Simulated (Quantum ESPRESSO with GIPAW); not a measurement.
# Parts of the ¹⁷O shielding in Al₂O₃

Al₂O₃, trigonal, space group R3m (No. 160). Shieldings were computed by the GIPAW method with PBEsol in Quantum ESPRESSO, after the atoms had been relaxed in the given cell. The method adds up four parts: the currents of the core electrons, of the valence electrons as smooth waves, and two corrections for what these waves miss close to the nucleus, one diamagnetic and one paramagnetic.

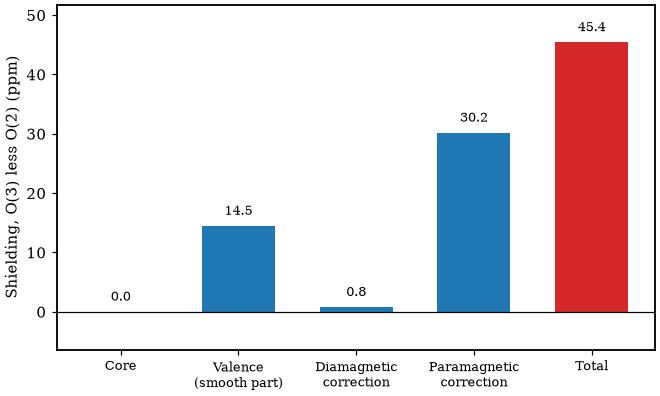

| site | neighbours | core | valence | diamagnetic corr. | paramagnetic corr. | shielding (ppm) |
| --- | --- | --- | --- | --- | --- | --- |
| O(2) | four Al at 1.92 to 1.98 Å | 270.5 | 31.8 | 17.9 | −198.3 | 121.9 |
| O(1) | four Al at 1.96 to 1.96 Å | 270.5 | 32.3 | 17.9 | −197.3 | 123.5 |
| O(3) | three Al at 1.73 Å | 270.5 | 46.2 | 18.7 | −168.1 | 167.3 |

O(3) is shielded by 45.4 ppm more than O(2). Most of this, 30.2 ppm, comes from the paramagnetic correction. The core part is that of the free atom and so the same on both. Paramagnetic currents need empty states that the field can mix in, so they answer to bonding far more than diamagnetic ones do. This is not the usual form of Al₂O₃, which has the space group R3̄c.

Wall times in the study that this comes from, which may hold more runs than are used here (PBEsol, Al2O3, 5 atoms, k-mesh 7×7×7, cutoff 55 Ry), all on 4 MPI ranks of Arm Neoverse V1, shared host:

| program | run | wall time |
| --- | --- | --- |
| Quantum ESPRESSO's pw.x | SCF | 1.9 min |
| Quantum ESPRESSO's gipaw.x | NMR shieldings | 9.8 min |

Each time is that of one step. Some steps read the files of earlier runs, which need not all be listed here.

[This study's Quantum ESPRESSO runs used a patched development version (8.0dev).]
